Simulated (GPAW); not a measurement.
# Electron bands of TiNCl

TiNCl (space group Pmmn, No. 59), a = 3.258 Å, b = 3.937 Å and c = 7.803 Å. These bands were taken from an LDA calculation by GPAW (a plane-wave cutoff of 600 eV). Dots are the computed points. Zero is the top of the valence band.

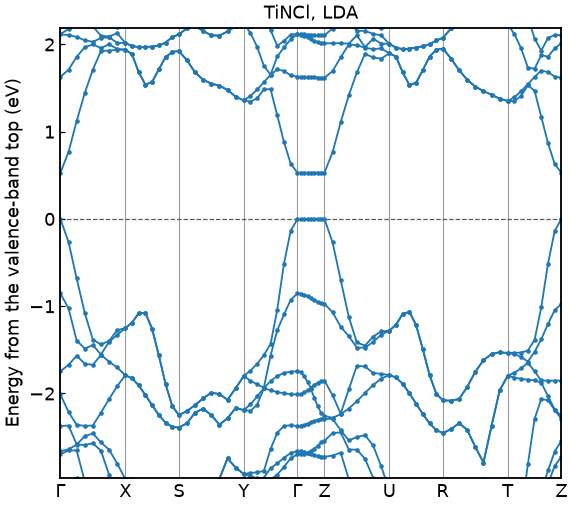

On the lines shown, the highest filled state is between Z and Γ (about 37 % of the way from Z), the lowest empty one at Γ and Z. The gap is 0.53 eV, only 1 meV less than the smallest vertical one. Gaps from LDA tend to fall short of measured ones, often by a third or more.

Wall times in the study that this comes from, which may hold more runs than are used here (GPAW, LDA, TiNCl, 6 atoms, cutoff 600 eV), all on 4 MPI ranks of Arm Neoverse N1, shared host:

| run | k-mesh | wall time |
| --- | --- | --- |
| SCF | 8×6×4 | 65 s |
| bands | – | 68 s |

Each time is that of one step. Some steps read the files of earlier runs, which need not all be listed here.
